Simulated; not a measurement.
# BP (F-43m): Mn_B, q = −2, part 2 of 2

One charge state (−2) of a substitutional impurity in BP (F-43m), run in a cell of 54 host atoms with 1 B taken out and 1 Mn put in.

Plane-wave PAW DFT, r2SCAN; relaxation and single points of a defect supercell at fixed charge in a uniform background.

So far: The structure; Relaxing the atoms, r2SCAN.

## Step 2: Relaxing the atoms, r2SCAN (continued)

Level of this step: plane-wave PAW DFT, r2SCAN; relaxation of all atoms of a defect supercell at fixed charge in a uniform background; PAW set soft_1.

Step by step:

| step | energy less that of the first step (eV) | largest force component (eV/Å) |
| --- | --- | --- |
| 1 | 0.0000 | 3.2087 |
| 2 | -1.6929 | 0.9467 |
| 3 | -1.9802 | 0.1622 |
| 4 | -1.9736 | 0.2174 |
| 5 | -1.9865 | 0.0105 |

Relaxation step 4 was tried and not accepted.

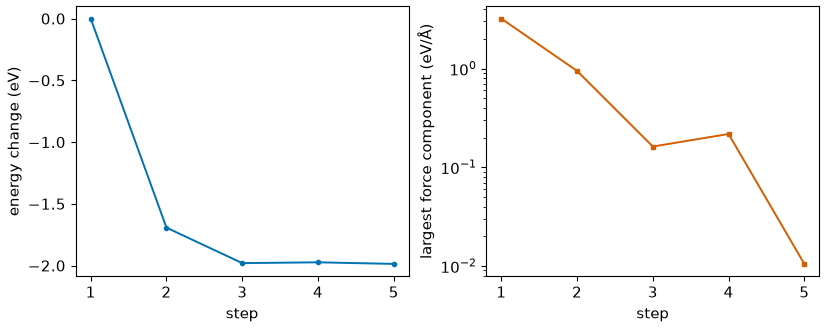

Energy and largest force along the relaxation.

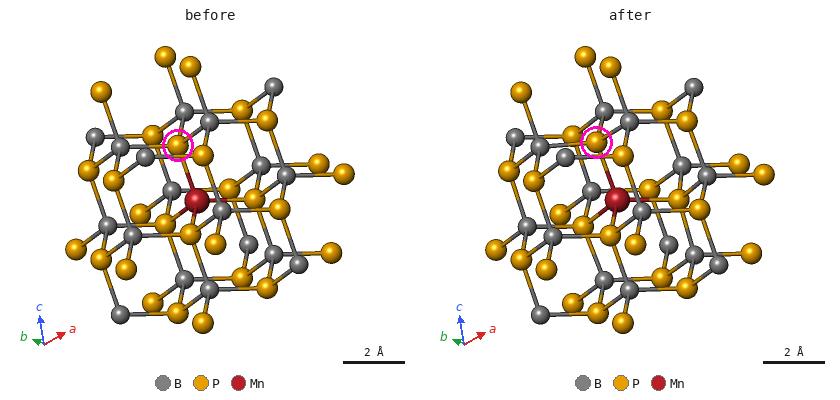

Before and after: the atoms that start within 5 Å of the centre. P24, which moves most, is ringed if it is among them.

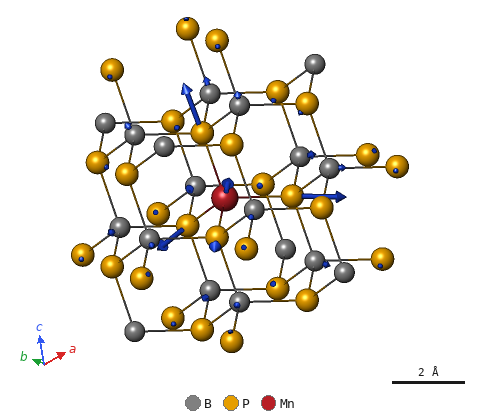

Displacements in the relaxation from the typed sites near the centre, exaggerated, the mean shift taken out; the longest in the cell stands for 0.14 Å.

The atoms that moved most (Å, from the sites as typed, ahead of the random displacement, the mean shift of all atoms taken out):

| atom | dx | dy | dz | length |
| --- | --- | --- | --- | --- |
| P24 | 0.075 | 0.074 | -0.087 | 0.136 |
| P40 | -0.087 | 0.074 | 0.074 | 0.136 |
| P28 | 0.073 | -0.086 | 0.073 | 0.134 |
| Mn47 | 0.041 | 0.043 | 0.040 | 0.071 |
| P22 | -0.030 | -0.030 | -0.030 | 0.052 |
| B43 | 0.019 | 0.019 | -0.011 | 0.029 |
| B53 | 0.018 | -0.011 | 0.018 | 0.028 |
| B11 | -0.011 | 0.018 | 0.018 | 0.028 |

The largest force component ends at 0.0105 eV/Å, within the tolerance of 0.02 eV/Å. The energy fell by 1.99 eV, counted from the randomly displaced start.

Neighbours of Mn47 at the end:

```csv
atom,distance (Å)
P40,2.077
P24,2.077
P28,2.077
P22,2.088
B11,3.175
B43,3.176
B53,3.177
B37,3.230
B5,3.231
B25,3.232
B9,3.232
B35,3.233
B51,3.233
B41,3.276
B29,3.277
B45,3.277
```

## Step 3: Single point on the relaxed structure

This run also reports how far each state near the gap is spread.

Input file qm2.point/input.yaml:

```yaml
crystal:
  checkpoint: "../qm2.relax.run"
  host: checkpoint
total_charge: -2
basis:
  ecutwfc: 500
  xc_grid: 2
hamiltonian:
  xc: r2scan
  pseudopotentials: { kind: paw, paw: { folder: soft_1 } }
kpoints:
  mp_grid: { grid: [2, 2, 2], shift: [0.5, 0.5, 0.5] }
scf:
  occupations: { method: fixed }
  max_iter: 80
output:
  forces: true
  eigenvalues: true
  charged_corrections:
    epsilon: 9.31
    static_epsilon: 9.42
    defect_position: [0.666667, 0.333333, 0.666667]
  eigenstates: { localisation: true }
  populations: true
  band_densities: [{ bands: [v1, v1] }, { bands: [c1, c1] }]
  write_density: true
  write_potential: true
  volumetric_format: npy
  elf: true
checkpoint:
  read: "../qm2.relax.run"
  write: "../qm2.point.run"
  compress: false
  write_wavefunctions: false
  write_every: 100000
```

Command:

```bash
$ dft run input.yaml --threads 4 --pin off --max-ram 7536MiB --backend cpu --events-out ev --progress --plain --runs-dir out
```

Numbers of over 12 decimals in the logs are rounded to 6 here.

The program printed:

```text
[...]
crystal.checkpoint: the structure is that of <dir>, a `relax` run, at its step 5: its result, under r2scan at a charge of -2 e; 54 atoms read, 0 with a starting moment; crystal.structure_sha256 for this input is
[...]
Crystal: 54 atoms, lattice volume = 630.129 Å³
Basis set: ecut = 500 eV, 16049 PW (Γ), exchange–correlation on 144×144×144 points (8 copies of the dense FFT grid, shifted against one another)
Bands: 169, of which v1, the nominal top of the filled ones, is band 115 counted from 1 (114 counted from 0)
Symmetry: 1 space group operations
[...]
k-points: 4 of 8 (time reversal used)
[...]
Stability of the state it starts from, as read at its close in the unpolarized treatment: not read negative (Ritz values of 1 − χ₀K, real part plus size of imaginary part, from 0.93 to 0.98, by its mixing steps under no symmetry)
[...]
SCF iter   1: F=—  HF=-28473.041903 eV  |F-HF|=—  |Δ(HF+E_count)|=         —  Δρ=4.45e-7  dr2=1.32e-9  dr2_τ=2.55e-11  ethr=1.80e-12  ⟨swp⟩=3.0  Hψ=1597  notcnv=0
[...]
SCF iter   2: F=-28473.041903 eV  HF=-28473.041903 eV  |F-HF|=2.96e-9  |Δ(HF+E_count)|=  5.57e-10  Δρ=6.93e-7  dr2=3.82e-9  dr2_τ=5.34e-11  ethr=1.00e-12  ⟨swp⟩=9.0  Hψ=3035  notcnv=0
SCF 1 converged in 2 iterations: F = -28473.041903 eV  dr2 = 3.82e-9
[...]
SCF converged after 2 iterations
Free energy (F): -28473.041903 eV
[...]
Internal energy: -28473.041903 eV  (E = F + TS)
E sigma→0 (E₀):  -28473.041903 eV
Fermi energy:    11.160804 eV
[...]
--- Forces (eV/Å), atoms counted from 1 ---
  atom   1  B     -0.00061486     0.00311469     0.00020127
  atom   2  P      0.00313606    -0.00519491     0.00107307
  [... 19 atoms left out ...]
  atom  22  P      0.00756038     0.00753836     0.00538915
  [... 1 atom left out ...]
  atom  24  P     -0.00926292    -0.00058506     0.00117361
  atom  25  B      0.00199098     0.00022096    -0.00155796
  [... 2 atoms left out ...]
  atom  28  P      0.00039323    -0.00312762    -0.00346951
  atom  29  B     -0.00581139     0.00075796    -0.00221902
  [... 5 atoms left out ...]
  atom  35  B      0.00177871     0.00114413    -0.00069762
  [... 4 atoms left out ...]
  atom  40  P      0.00366221    -0.00393000    -0.00327123
  atom  41  B     -0.00054531    -0.00190332     0.00163071
  [... 3 atoms left out ...]
  atom  45  B     -0.00057218     0.00211372    -0.00329023
  [... 1 atom left out ...]
  atom  47  Mn     0.00730178     0.00343311     0.00803293
  [... 7 atoms left out ...]
  max |Σ_I F_I| component: 6.34e-3 eV/Å
--- Charged-cell corrections in eV (Makov–Payne, q = -2.000 e, ε = 9.310 of the electrons, 9.420 with the ions) ---
[...]
E_corr1          = +1.042146  (monopole, q²α_M/2εL)
  F Makov-Payne    = n/a  (the rows are of the electrons' constant alone; dft place-levels tells what screens the charge)
[...]
--- Band table (eV) ---
[...]
[... further k-points left out ...]
--- Löwdin populations: 54 sites ---
  site symbol       q [e]
     0      B      3.6556
     1      P      4.3124
  [... 19 atoms left out ...]
    21      P      4.5298
  [... 1 atom left out ...]
    23      P      4.5538
    24      B      3.6891
  [... 2 atoms left out ...]
    27      P      4.5532
    28      B      3.6864
  [... 5 atoms left out ...]
    34      B      3.6891
  [... 4 atoms left out ...]
    39      P      4.5536
    40      B      3.6863
  [... 3 atoms left out ...]
    44      B      3.6864
  [... 1 atom left out ...]
    46     Mn     14.7505
  [... 7 atoms left out ...]
  spilling = 0.009576 (of n_electrons = 230.000000)
--- Band densities, each state counted as filled ---
  window                                       electrons  max residual (eV)  cut levels
  bands: [v1, v1]                               2.000000             3.0e-9           0
  bands: [c1, c1]                               2.000000             1.8e-4           1
```

Run time: 31 s. Hardware: 4 threads of Arm Neoverse V1, shared host; peak memory 2.7 GiB; 2 min of CPU time.

From eigenstates.tsv, first k-point; energies on the run's zero. The participation number counts the atoms that a state is spread over, of 54; bands count from 0.

```
spin  band  energy (eV)  occupation  participation  largest share on  share
both   109        8.369        2.00           32.7              Mn47   0.12
both   110        9.001        2.00           43.3              Mn47   0.08
both   111        9.002        2.00           43.3              Mn47   0.08
both   112        9.756        2.00            2.3              Mn47   0.65
both   113        9.757        2.00            2.3              Mn47   0.65
both   114       11.161        2.00           32.3              Mn47   0.12
both   115       11.327        0.00           50.0               P48   0.03
both   116       11.327        0.00           50.0               P48   0.03
both   117       11.484        0.00           25.4              Mn47   0.15
both   118       11.549        0.00           46.9              Mn47   0.05
both   119       11.550        0.00           47.0              Mn47   0.04
```

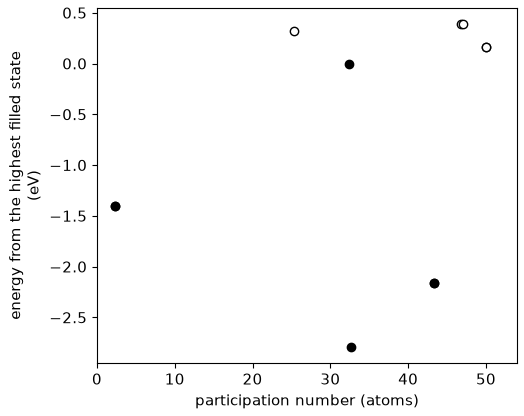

States next to the filling edge at the first k-point: energy against spread. Filled marks are occupied, open marks empty.

Under r2SCAN at the first k-point of a 2×2×2 shifted mesh, the highest filled state is spread over 32 of 54 atoms, and the lowest empty one, 0.17 eV above it, is spread over 50 of 54 atoms.

Löwdin populations of the atoms near the centre, and their excess over far atoms of the same element, which can also hold differences between inequivalent host sites (the log counts sites from 0):

```csv
atom,distance from the centre (Å),electrons,excess
Mn47,0.07,14.750,-
P22,2.02,4.530,0.210
P24,2.09,4.554,0.234
P28,2.10,4.553,0.233
P40,2.10,4.554,0.234
B29,3.22,3.686,0.028
B41,3.22,3.686,0.028
B45,3.22,3.686,0.028
```

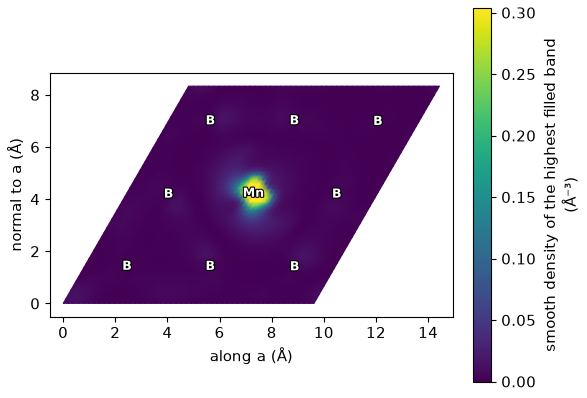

Smooth density of the highest filled band in the ac plane at fractional y = 0.333, through the centre, with atoms of B and Mn within 0.45 Å of it.

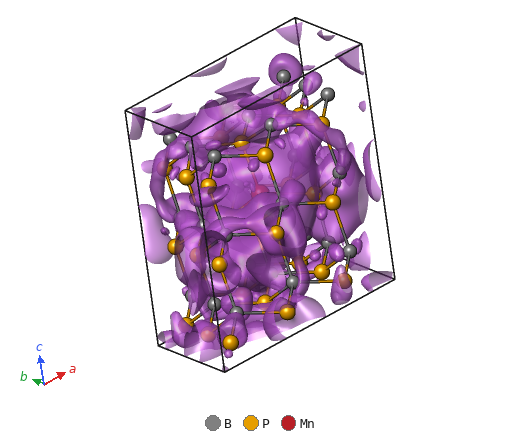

Surface of smooth density of the highest filled band = 0.0027 Å⁻³, which holds about 70 % of the integral of its size.

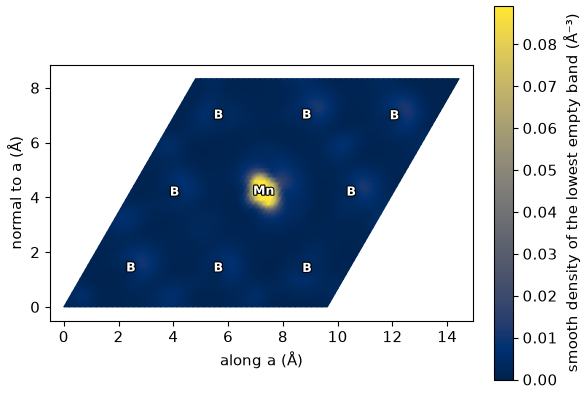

Smooth density of the lowest empty band in the ac plane at fractional y = 0.333, through the centre, with atoms of B and Mn within 0.45 Å of it.

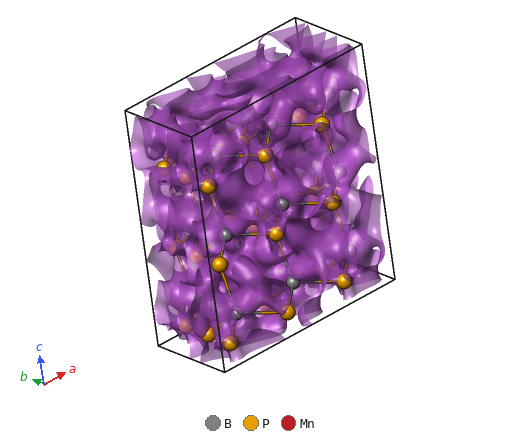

Surface of smooth density of the lowest empty band = 0.0028 Å⁻³, which holds about 70 % of the integral of its size.

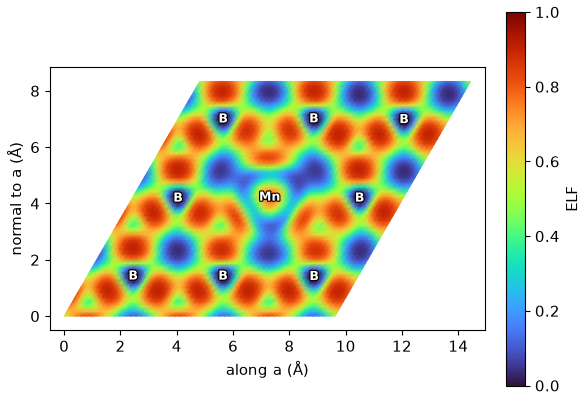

ELF in the ac plane at fractional y = 0.333, through the centre, with atoms of B and Mn within 0.45 Å of it. It is the smooth field of the valence electrons, not physical close to the nuclei.

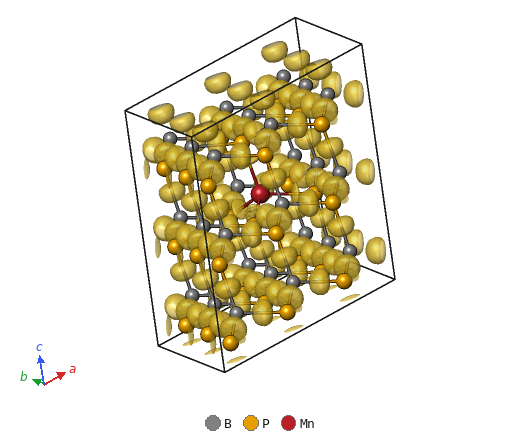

Surface of ELF = 0.85.

From the caveats of place-levels on the r2SCAN run of this state at a 2×2×2 shifted mesh, each cut to its opening words:

- charge −2: it parts from the run at its places by a charge that spreads by about 1.6 Å along one vector (1.4 Å or more is wide), by its potential at epsilon 9.31, taken [...]
- charge −2: a band-filling correction moves a carrier to the host's band edge, which changes its energy by -0.860 eV
- charge −2: its alignment with the host at atomic sites is doubtful: the mean over the far sites moves by +0.1459 eV from their farther parts to their nearer, more than [...]

## Step 4: Results

```
charge                                                                 : −2
total moment                                                           : none, the run has no spin polarisation
energy gained in the first finished relaxation of this state as set up : 1.99 eV, from the randomly displaced start
largest displacement from the ideal sites                              : 0.14 Å
neighbours of Mn47                                                     : P 2.08, P 2.08, P 2.08, P 2.09, B 3.18, B 3.18, B 3.18, B 3.23, B 3.23, B 3.23, B 3.23, B 3.23, B 3.23 Å
move of Mn47 off its site                                              : 0.07 Å
highest filled state at the first k-point                              : spread over 32 of 54 atoms
lowest empty state at the first k-point                                : 0.17 eV above it, spread over 50 of 54 atoms
```

At charge −2 the cell relaxes by 1.99 eV from its start (a figure that depends in part on that start) in its first finished relaxation; after the last one (r2SCAN) atoms stand up to 0.14 Å from the ideal sites; at the first k-point the highest filled state is spread over 32 of 54 atoms and the lowest empty one lies 0.17 eV above it. place-levels (r2SCAN) holds charge −2 at 0 μB (lowest), 2 μB (0.08 eV over the lowest) and 4 μB (0.11 eV over the lowest), and puts (−1/−2) at 1.41 eV (with band filling) (no change of the lowest state) above the valence top, with a gap of 1.41 eV. The energy fell by 1.987 eV from the randomly displaced start; against the sites as typed, P24 ends farthest off, by 0.14 Å, once the mean shift is taken out. Against a neutral run at the same places, place-levels reads the difference in charge as wide (1.64 Å where it is widest against the cell, wide from 1.36 Å); the carrier so read can be that of either run. Under r2SCAN at a 2×2×2 shifted mesh, the place-levels run that reads this state adds a band-filling term of -0.86 eV, which it does where it finds carriers beyond a band edge of the host. What this leaves open: r2SCAN makes the gap too small and tends to spread out bound carriers.

[Logs are printed without paths, hosts, clocks, repeated set-up lines and the standing remarks that a program may print on its own settings, such as how far it seeks lower states.]

[Hosts, paths, dates, database ids (printed as entryN), source tags and the programs' standing remarks are cut or masked in the printed files.]

[A defect's name tells the site on which it was built; relaxed atoms can leave that site.]

[For some hosts the program warned that the k-mesh of the response run may be too coarse for force constants and the static dielectric constant; such warnings are not shown here.]
